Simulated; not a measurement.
# Where Cu_B puts its levels in the gap of BP (F-43m)

Aim: at which Fermi levels does Cu_B in BP (F-43m) change its charge? The model is a cell of 54 host atoms with 1 B taken out and 1 Cu put in.

Method: place-levels on r2SCAN runs: charge-transition levels and formation energies with image-charge correction and potential alignment at the atomic sites; PAW set soft_1.

In doubt: warnings of the run leave room for a lower electronic state (in some of the runs), so energies may not be the lowest and differences between runs may mislead.

## (1) The structure

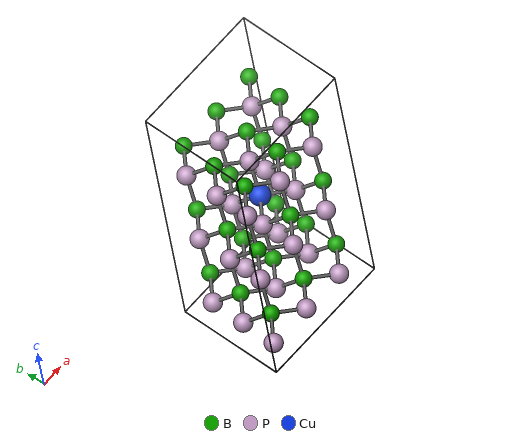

The starting structure, seen slightly off an axis (boron green, phosphorus pink, copper blue).

The cell holds 54 atoms: 26 B, 27 P and 1 Cu. Cell: a = 9.623 Å, b = 9.623 Å, c = 9.623 Å, α = 60.0°, β = 60.0°, γ = 60.0°. It derives from BP (space group F-43m). Nearest the centre at fractional (0.667, 0.333, 0.667): Cu47 at 0.00 Å, P22 at 1.96 Å, P40 at 1.96 Å, P24 at 1.96 Å, P28 at 1.96 Å, B41 at 3.21 Å, B35 at 3.21 Å, B29 at 3.21 Å.

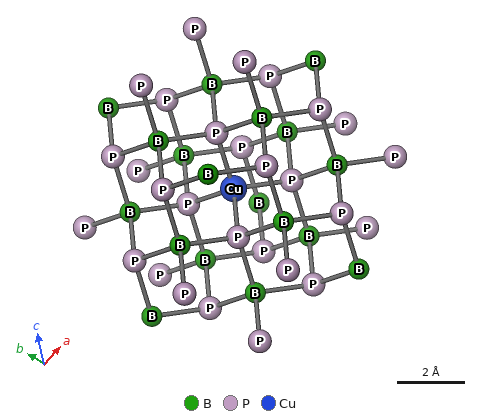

The atoms within 5 Å of the centre.

The host's dielectric constants go in as inputs: 9.31 for the electrons alone, 9.42 with the ions, computed on the host (DFPT, PBEsol, on the r2SCAN cell), and a cell off the functional's own equilibrium shifts the ionic part.

The cell's shortest repeat is 9.6 Å.

## (2) Charge states

Levels follow from differences of total energies between charge states, each relaxed by itself.

Random displacements of about 0.05 Å break the site symmetry at the start, so that the relaxation can reach a distorted minimum if there is one. Forces are taken on a 2×2×2 shifted mesh. The cell holds 2 electrons more than the neutral one, with a uniform background that keeps it neutral on the whole.

The sampling was tested on the host first: at the k-points planned (1x1x1 shifted 0.25 0.25 0.25) its energy lies 0.152 eV an atom from the dense-mesh value, so the final energies take a denser sampling.

One state's input; the others differ in charge, spin, start and seed, and in occupations where the table says so.

Input file qm2.relax/input.yaml:

```yaml
crystal:
  lattice:
    - [0.0, 6.80455623, 6.80455623]
    - [6.80455623, 0.0, 6.80455623]
    - [6.80455623, 6.80455623, 0.0]
  atoms:
    - { symbol: B, position: [0.0, 0.0, 0.0] }
    - { symbol: P, position: [0.25, 0.25, 0.25] }
[... 2 atom lines left out ...]
    - { symbol: B, position: [0.0, 0.0, 0.66666667] }
    - { symbol: P, position: [0.25, 0.25, 0.91666667] }
[... 2 atom lines left out ...]
    - { symbol: B, position: [0.0, 0.33333333, 0.33333333] }
    - { symbol: P, position: [0.25, 0.58333333, 0.58333333] }
    - { symbol: B, position: [0.0, 0.33333333, 0.66666667] }
[... 10 atom lines left out ...]
    - { symbol: P, position: [0.58333333, 0.25, 0.58333333] }
[... 1 atom line left out ...]
    - { symbol: P, position: [0.58333333, 0.25, 0.91666667] }
    - { symbol: B, position: [0.33333333, 0.33333333, 0.0] }
    - { symbol: P, position: [0.58333333, 0.58333333, 0.25] }
[... 1 atom line left out ...]
    - { symbol: P, position: [0.58333333, 0.58333333, 0.58333333] }
    - { symbol: B, position: [0.33333333, 0.33333333, 0.66666667] }
[... 5 atom lines left out ...]
    - { symbol: B, position: [0.33333333, 0.66666667, 0.66666667] }
[... 1 atom line left out ...]
    - { symbol: B, position: [0.66666667, 0.0, 0.0] }
[... 2 atom lines left out ...]
    - { symbol: P, position: [0.91666667, 0.25, 0.58333333] }
    - { symbol: B, position: [0.66666667, 0.0, 0.66666667] }
[... 1 atom line left out ...]
    - { symbol: B, position: [0.66666667, 0.33333333, 0.0] }
[... 1 atom line left out ...]
    - { symbol: B, position: [0.66666667, 0.33333333, 0.33333333] }
[... 1 atom line left out ...]
    - { symbol: Cu, position: [0.66666667, 0.33333333, 0.66666667] }
[... 3 atom lines left out ...]
    - { symbol: B, position: [0.66666667, 0.66666667, 0.33333333] }
[... 1 atom line left out ...]
    - { symbol: B, position: [0.66666667, 0.66666667, 0.66666667] }
    - { symbol: P, position: [0.91666667, 0.91666667, 0.91666667] }
  host:
    repeats: [3, 3, 3]
    atoms:
      - { symbol: B, position: [0.0, 0.0, 0.0] }
      - { symbol: P, position: [0.75, 0.75, 0.75] }
total_charge: -2
basis:
  ecutwfc: 500
  xc_grid: 2
hamiltonian:
  xc: r2scan
  pseudopotentials: { kind: paw, paw: { folder: soft_1 } }
kpoints:
  mp_grid: { grid: [2, 2, 2], shift: [0.5, 0.5, 0.5] }
scf:
  occupations: { method: fixed }
  max_iter: 80
output:
  forces: true
  charged_corrections:
    epsilon: 9.31
    static_epsilon: 9.42
    defect_position: [0.666667, 0.333333, 0.666667]
relax:
  f_tol: 0.02
  max_steps: 80
  random_displacement: { amplitude: 0.05, seed: 3107 }
checkpoint:
  write: "../qm2.relax.run"
  compress: false
  write_wavefunctions: true
  write_every: 100000
```

Run with:

```sh
> dft run input.yaml --threads 4 --pin off --max-ram 7536MiB --backend cpu --events-out ev --progress --plain --runs-dir out
```

The run of this state that the levels use, under r2SCAN:

Input file qm2.point/input.yaml:

```yaml
crystal:
  checkpoint: "../qm2.relax.run"
  host: checkpoint
total_charge: -2
basis:
  ecutwfc: 500
  xc_grid: 2
hamiltonian:
  xc: r2scan
  pseudopotentials: { kind: paw, paw: { folder: soft_1 } }
kpoints:
  mp_grid: { grid: [2, 2, 2], shift: [0.5, 0.5, 0.5] }
scf:
  occupations: { method: fixed }
  max_iter: 80
output:
  forces: true
  eigenvalues: true
  charged_corrections:
    epsilon: 9.31
    static_epsilon: 9.42
    defect_position: [0.666667, 0.333333, 0.666667]
  eigenstates: { localisation: true }
  populations: true
checkpoint:
  read: "../qm2.relax.run"
  write: "../qm2.point.run"
  compress: false
  write_wavefunctions: false
  write_every: 100000
```

Relaxations under r2SCAN at a 2×2×2 shifted mesh; times on 4 threads of Arm Neoverse V1, shared host:

| charge | moment (μB) | occupations | outcome | steps | largest displacement against the far atoms (Å) | time |
| --- | --- | --- | --- | --- | --- | --- |
| −2 | 0 | fixed | converged | 6 | 0.12 | 3.1 min |
| −1 | 1 | fixed | converged | 8 | 0.16 | 9.2 min |
| 0 | 0 | fixed | converged | 7 | 0.18 | 3.9 min |
| 0 | 2 | fixed | converged | 5 | 0.17 | 6.3 min |
| +1 | 1 | fixed | converged | 8 | 0.19 | 8.6 min |
| +1 | 3 | fixed | converged | 5 | 0.19 | 6.2 min |
| −2 | 2 | fixed | converged | 6 | 0.16 | 8.1 min |

Single points under r2SCAN at a 2×2×2 shifted mesh; times on 4 threads of Arm Neoverse V1, shared host:

| charge | moment (μB) | occupations | outcome | time |
| --- | --- | --- | --- | --- |
| −2 | 0 | fixed | converged | 26 s |
| −1 | 1 | fixed | converged | 60 s |
| 0 | 0 | fixed | converged | 30 s |
| 0 | 2 | fixed | converged | 67 s |
| +1 | 1 | fixed | converged | 66 s |
| +1 | 3 | fixed | converged | 60 s |
| −2 | 2 | fixed | converged | 59 s |

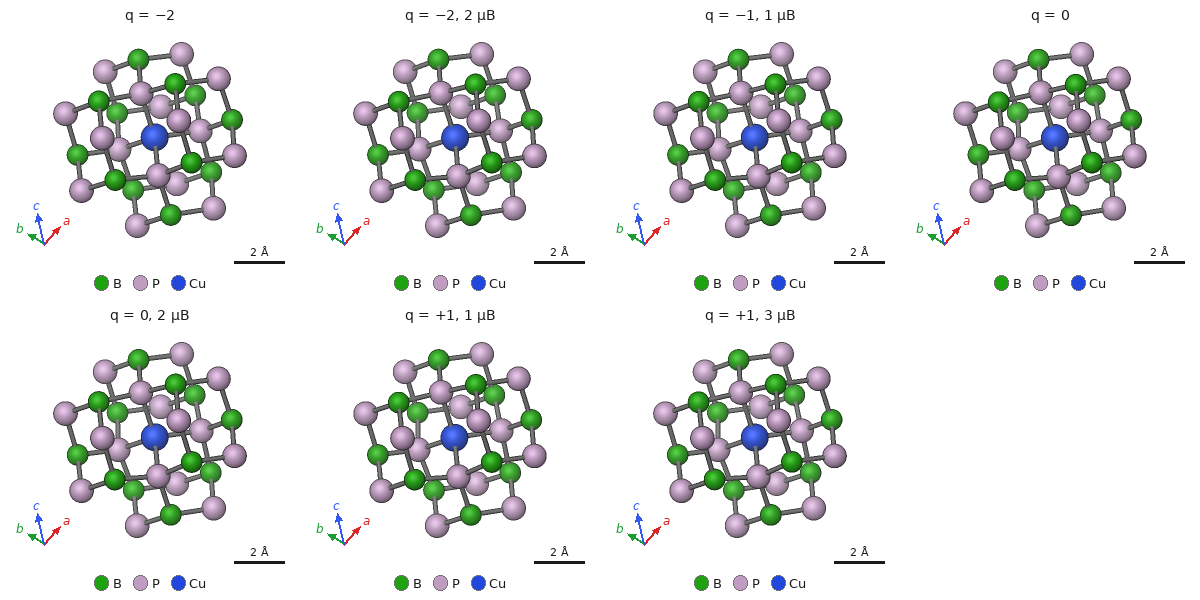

The structures near the centre after relaxation with r2SCAN, by charge.

Distances (Å) from Cu47 to the nearest atoms after relaxation with r2SCAN:

| charge | moment (μB) | 1. | 2. | 3. | 4. | 5. | 6. |
| --- | --- | --- | --- | --- | --- | --- | --- |
| −2 | 0 | P 2.08 | P 2.08 | P 2.08 | P 2.08 | B 3.23 | B 3.23 |
| −2 | 2 | P 2.09 | P 2.11 | P 2.11 | P 2.12 | B 3.20 | B 3.21 |
| −1 | 1 | P 2.09 | P 2.10 | P 2.11 | P 2.11 | B 3.21 | B 3.21 |
| 0 | 0 | P 2.09 | P 2.12 | P 2.14 | P 2.14 | B 3.20 | B 3.20 |
| 0 | 2 | P 2.13 | P 2.13 | P 2.13 | P 2.13 | B 3.22 | B 3.22 |
| +1 | 1 | P 2.14 | P 2.15 | P 2.15 | P 2.16 | B 3.21 | B 3.21 |
| +1 | 3 | P 2.15 | P 2.15 | P 2.15 | P 2.15 | B 3.23 | B 3.23 |

## (3) place-levels, r2SCAN

A charged cell interacts with its images and the background, and its potential has another zero than the host's. place-levels removes the first by a point-charge model, screened by the static dielectric constant since the ions have relaxed around the charge, and the second by comparing potentials at atoms far from the defect.

The host is a run of the defect-free crystal in the same cutoffs, grids and k-points, so that basis and sampling errors cancel in part in the differences. The host is run in a cell of 2 atoms on a matching mesh. Its band edges are searched through the zone by a band path, so the gap is smaller than, or equal to, that on the mesh. Chemical potentials are energies per atom of B (alpha-rhombohedral (B12)) and Cu (fcc), run with the same functional and cutoff.

Input file levels.point.yaml:

```yaml
host:
  run: host.point.run
states: [qm2.point.run, qm1_M1.point.run, q0.point.run, q0_M2.point.run, qp1_M1.point.run, qp1_M3.point.run, qm2_M2.point.run]
geometry_from:
  qm2.point.run: qm2.relax.run
  qm1_M1.point.run: qm1_M1.relax.run
  q0.point.run: q0.relax.run
  q0_M2.point.run: q0_M2.relax.run
  qp1_M1.point.run: qp1_M1.relax.run
  qp1_M3.point.run: qp1_M3.relax.run
  qm2_M2.point.run: qm2_M2.relax.run
  host.point.run: host.relax.run
chemical_potentials:
  B:
    energy: -156.554104
    dataset: <sha256 of the dataset>
  Cu:
    energy: -6631.253193
    dataset: "<sha256 of the dataset>"
epsilon: 9.31
static_epsilon: 9.42
vertical:
  - { from: qm2.point.run, to: qm2.point_neutral.run }
  - { from: qm1_M1.point.run, to: qm1_M1.point_neutral.run }
  - { from: qp1_M1.point.run, to: qp1_M1.point_neutral.run }
  - { from: qp1_M3.point.run, to: qp1_M3.point_neutral.run }
  - { from: qm2_M2.point.run, to: qm2_M2.point_neutral.run }
```

Run with:

```sh
> dft place-levels levels.point.yaml -- --threads 4 --pin off --max-ram 7536MiB
```

Numbers of over 12 decimals in the logs are rounded to 6 here.

What it wrote:

```text
[... repeated set-up lines and file paths are left out, and long positions are rounded to six places ...]
(+1/0) 0.115 eV above the valence edge, 1.293 eV under the conduction edge
(0/-1) 0.692 eV above the valence edge, 0.716 eV under the conduction edge
(-1/-2) 1.383 eV above the valence edge, 0.025 eV under the conduction edge
formation energy of charge +1: +3.386 eV with the Fermi level at the valence edge
formation energy of charge 0: +3.501 eV with the Fermi level at the valence edge
formation energy of charge -1: +4.192 eV with the Fermi level at the valence edge
formation energy of charge -2: +5.575 eV with the Fermi level at the valence edge
vertical -2 to 0: no energy, since no alignment is typed
  the change from vertical[0].from (qm2.point.run) to vertical[0].to (qm2.point_neutral.run): by its potential at epsilon 9.31 it stands at 0.634 0.299 0.633, with an rms radius of about 2.6 Å (1.5 1.5 1.5 Å across the planes of the cell's vectors); [...]
vertical -1 to 0: no energy, since no alignment is typed
  the change from vertical[1].from (qm1_M1.point.run) to vertical[1].to (qm1_M1.point_neutral.run): by its potential at epsilon 9.31 it stands at 0.632 0.298 0.627, with an rms radius of about 2.7 Å (1.6 1.6 1.5 Å across the planes of the cell's vectors); [...]
vertical +1 to 0: no energy, since no alignment is typed
  the change from vertical[2].from (qp1_M1.point.run) to vertical[2].to (qp1_M1.point_neutral.run): by its potential at epsilon 9.31 it stands at 0.614 0.284 0.616, with an rms radius of about 2.1 Å (1.1 1.3 1.2 Å across the planes of the cell's vectors); [...]
vertical +1 to 0: no energy, since no alignment is typed
  the change from vertical[3].from (qp1_M3.point.run) to vertical[3].to (qp1_M3.point_neutral.run): by its potential at epsilon 9.31 it stands at 0.621 0.287 0.621, with an rms radius of about 1.5 Å (0.9 0.9 0.9 Å across the planes of the cell's vectors); [...]
vertical -2 to 0: no energy, since no alignment is typed
  the change from vertical[4].from (qm2_M2.point.run) to vertical[4].to (qm2_M2.point_neutral.run): by its potential at epsilon 9.31 it stands at 0.625 0.298 0.626, with an rms radius of about 4.0 Å (2.3 2.4 2.2 Å across the planes of the cell's vectors); [...]
  edges by r2scan, gap 1.407 eV; the host is sampled to repeats of 19.25 Å
  the defect's cells are sampled to repeats of 19.25 Å, like sampling
  charge +1: -31231.1332 eV with its correction of +0.323 eV, at epsilon 9.42, aligned at sites: +0.0652 eV, mean over 19 atomic sites at or beyond 4.81 Å from the defect at [0.6667, 0.3333, 0.6667], with +0.000000 for the charge's moments and without [...]
  charge 0: +0.000 eV for its dipole among its images, +0.000 omitted
  charge -1: -31211.8679 eV with its correction of +0.059 eV, at epsilon 9.42, aligned at sites: +0.1990 eV, mean over 19 atomic sites at or beyond 4.81 Å from the defect at [0.6667, 0.3333, 0.6667], with +0.000000 for the charge's moments and without [...]
  charge -2: -31201.2559 eV with its correction of +0.543 eV, at epsilon 9.42, aligned at sites: +0.2437 eV, mean over 19 atomic sites at or beyond 4.81 Å from the defect at [0.6667, 0.3333, 0.6667], with +0.000000 for the charge's moments and without [...]
  charge +1: states[5] (qp1_M3.point.run) stands 0.555 eV higher, with a moment of 3.00 μB against 1.00
  charge 0: states[2] (q0.point.run) stands 0.024 eV higher, with a moment of 0.00 μB against 2.00
  charge -2: states[6] (qm2_M2.point.run) stands 0.950 eV higher, with a moment of 2.00 μB against 0.00
  of states[4] (qp1_M1.point.run): its alignment with the host at atomic sites is doubtful: the mean over the far sites moves by -0.1002 eV from their farther parts to their nearer, more than 0.05 eV. [...]
  of states[3] (q0_M2.point.run): stability_check_not_made
  of states[1] (qm1_M1.point.run): it parts from the run at its places by a charge that spreads by about 1.6 Å along one vector (1.4 Å or more is wide), by its potential at epsilon 9.31, taken for that of held ions (one typed too small widens it), where the [...]
  of states[0] (qm2.point.run): it parts from the run at its places by a charge that spreads by about 1.5 Å along one vector (1.4 Å or more is wide), by its potential at epsilon 9.31, taken for that of held ions (one typed too small widens it), where the cell [...]
  of states[5] (qp1_M3.point.run): its alignment with the host at atomic sites is doubtful: the mean over the far sites moves by -0.0748 eV from their farther parts to their nearer, more than 0.05 eV. [...]
  of states[2] (q0.point.run): the far atoms show a dipole or second moment of the defect's charge, for which the correction takes or leaves out 0.117 eV: further moments aren't read, and the relaxed atoms' own pattern can pass for one, so compare a larger [...]
  of states[6] (qm2_M2.point.run): it parts from the run at its places by a charge that spreads by about 2.4 Å along one vector (1.4 Å or more is wide), by its potential at epsilon 9.31, taken for that of held ions (one typed too small widens it), where the [...]
  of vertical[0].from (qm2.point.run): it parts from the run at its places by a charge that spreads by about 1.5 Å along one vector (1.4 Å or more is wide), by its potential at epsilon 9.31, taken for that of held ions (one typed too small widens it), where [...]
  of vertical[0].to (qm2.point_neutral.run): band_overlap_at_count; minimisation_begun; stability_check_not_made; unresolved_pair_at_count
  of vertical[1].from (qm1_M1.point.run): band_overlap_at_count; stability_check_not_made; of the run under geometry_from: band_overlap_at_count; [...]
  of vertical[1].to (qm1_M1.point_neutral.run): band_overlap_at_count
  of vertical[2].from (qp1_M1.point.run): band_overlap_at_count; stability_check_not_made; of the run under geometry_from: band_overlap_at_count
  of vertical[2].to (qp1_M1.point_neutral.run): band_overlap_at_count
  of vertical[3].from (qp1_M3.point.run): its moments are held at its close (magnetization.spin_locking), by a field of 0.209 eV a Bohr magneton, and its energy and levels are of the state that this holds: a run that lets them go can end lower; [...]
  of vertical[3].to (qp1_M3.point_neutral.run): negative_readings_unjudged; band_overlap_at_count; minimisation_begun; stability_check_not_made; unresolved_pair_at_count
  of vertical[4].from (qm2_M2.point.run): its moments are held at its close (magnetization.spin_locking), by a field of 0.583 eV a Bohr magneton, and its energy and levels are of the state that this holds: a run that lets them go can end lower; [...]
  of vertical[4].to (qm2_M2.point_neutral.run): band_overlap_at_count
```

The job ended after 0.78 s (4 threads of Arm Neoverse V1, shared host).

Levels between the charges placed, in eV above the valence top:

|  | gap (eV) | (+1/0) | (0/−1) | (−1/−2) |
| --- | --- | --- | --- | --- |
| r2SCAN | 1.41 | 0.11 | 0.69 | 1.38 |

Corrections by state:

| charge | moment (μB) | image terms and alignment (eV) | band filling (eV) | ε used | over the lowest of its charge, as the program ranks them, band filling apart (eV) |
| --- | --- | --- | --- | --- | --- |
| +1 | 1.0 | 0.323 | - | 9.42 | 0.000 |
| 0 | 2.0 | 0.000 | - | - | 0.000 |
| −1 | 1.0 | 0.059 | - | 9.42 | 0.000 |
| −2 | 0.0 | 0.543 | - | 9.42 | 0.000 |
| +1 | 3.0 | 0.340 | - | 9.42 | 0.555 |
| 0 | 0.0 | 0.000 | - | - | 0.024 |
| −2 | 2.0 | 0.447 | - | 9.42 | 0.950 |

The charged structures listed were also run neutral, and place-levels reads from each pair, by the potential or the spins, how wide the charge is by which they differ; that can be the carrier of either run.

| charge | rms radius (Å) | spread where it is widest against the cell (Å) | wide from (Å) | reading |
| --- | --- | --- | --- | --- |
| +1 | 2.1 | 1.26 | 1.36 | narrow |
| −1 | 2.7 | 1.63 | 1.36 | wide |
| −2 | 2.6 | 1.49 | 1.36 | wide |

The neutral runs of these pairs need not share the spin of the lowest neutral state, and very wide values only mean spread over the cell.

From the program's caveats on the states, each cut to its opening words:

- charge +1 (1 μB): its alignment with the host at atomic sites is doubtful: the mean over the far sites moves by -0.1002 eV from their farther parts to their nearer, more than [...]
- charge +1 (1 μB), −1 (1 μB), 0, −2 (2 μB): filled levels lie above empty ones at the fixed electron count
- charge +1 (1 μB), 0 (2 μB), −1 (1 μB), +1 (3 μB), −2 (2 μB): flagged: stability check not made
- charge −1 (1 μB): it parts from the run at its places by a charge that spreads by about 1.6 Å along one vector (1.4 Å or more is wide), by its potential at epsilon 9.31, taken [...]
- charge −1 (1 μB): its alignment with the host at atomic sites is doubtful: the mean over the far sites moves by +0.1502 eV from their farther parts to their nearer, more than [...]
- charge −2: it parts from the run at its places by a charge that spreads by about 1.5 Å along one vector (1.4 Å or more is wide), by its potential at epsilon 9.31, taken [...]
- charge −2: its alignment with the host at atomic sites is doubtful: the mean over the far sites moves by +0.2677 eV from their farther parts to their nearer, more than [...]
- charge +1 (3 μB): its alignment with the host at atomic sites is doubtful: the mean over the far sites moves by -0.0748 eV from their farther parts to their nearer, more than [...]
- charge +1 (3 μB): its moments are held at its close (magnetization.spin_locking), by a field of 0.209 eV a Bohr magneton, and its energy and levels are of the state that this [...]
- charge 0: the far atoms show a dipole or second moment of the defect's charge, for which the correction takes or leaves out 0.117 eV: further moments aren't read, and [...]
- charge −2 (2 μB): it parts from the run at its places by a charge that spreads by about 2.4 Å along one vector (1.4 Å or more is wide), by its potential at epsilon 9.31, taken [...]
- charge −2 (2 μB): its alignment with the host at atomic sites is doubtful: the mean over the far sites moves by +0.1008 eV from their farther parts to their nearer, more than [...]
- charge −2 (2 μB): its moments are held at its close (magnetization.spin_locking), by a field of 0.583 eV a Bohr magneton, and its energy and levels are of the state that this [...]

Chemical potentials of the elements' reference phases, run alike. Formation energy by charge state (elemental references; gap 1.41 eV):

| charge | at valence top (eV) | at conduction bottom (eV) | correction included (eV) |
| --- | --- | --- | --- |
| +1 | 3.39 | 4.79 | 0.32 |
| 0 | 3.50 | 3.50 | 0.00 |
| −1 | 4.19 | 2.78 | 0.06 |
| −2 | 5.57 | 2.76 | 0.54 |

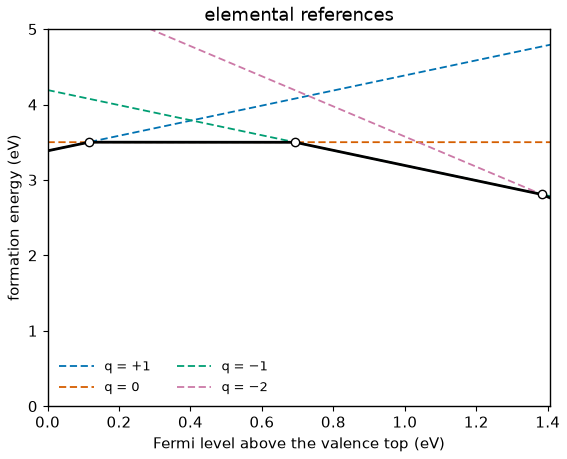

Formation energy against Fermi level; the thick line follows the lowest charge state and circles mark the transition levels.

## (4) Results

```
gap of the host                                                             : 1.41 eV (r2SCAN)
level (plus 1/0)                                                            : 0.11 eV above the valence top
level (0/minus 1)                                                           : 0.69 eV above the valence top
level (minus 1/minus 2)                                                     : 1.38 eV above the valence top
lowest of the charges placed, just above the valence top (0.02 eV)          : +1
lowest of the charges placed, just below the conduction bottom (0.02 eV)    : −2
lowest formation energy at mid-gap of the charges run, elemental references : 3.49 eV
```

Of the charges placed (−2, −1, 0 and +1), the lowest changes at 0.11 eV (+1/0), 0.69 eV (0/−1) and 1.38 eV (−1/−2) above the valence top, in a gap of 1.41 eV. (+1/0) and (−1/−2) lie nearer to a band edge than the share of the finite-size correction in them (0.32 and 0.48 eV), and that correction holds for a localised charge alone. (+1/0) and (−1/−2) lie 0.11 and 0.02 eV from a band edge, less than the doubt on such levels. Charges above +1 and below −2 were not placed, so these runs say nothing of levels that involve them. States placed: +1 at 1 μB and 3 μB; 0 at 2 μB and 0 μB; −1 at 1 μB; −2 at 0 μB and 2 μB. Other spin states or structures, where not listed, weren't placed. Cu is taken at its element; compounds, which aren't counted here, bound the chemical potentials and would shift these formation energies. The program doubts the alignment of potentials for at least one state, a sign that the cell is small. What this leaves open: r2SCAN makes the gap too small and tends to spread out bound carriers.

[Logs are printed without paths, hosts, clocks, repeated set-up lines and the standing remarks that a program may print on its own settings, such as how far it seeks lower states.]

[Hosts, paths, dates, database ids (printed as entryN), source tags and the programs' standing remarks are cut or masked in the printed files.]

[Where a table of states has a column of steps, it counts the stored structures, which are thinned; the runs took as many ionic steps or more.]

[A defect's name tells the site on which it was built; relaxed atoms can leave that site.]

[For some hosts the program warned that the k-mesh of the response run may be too coarse for force constants and the static dielectric constant; such warnings are not shown here.]
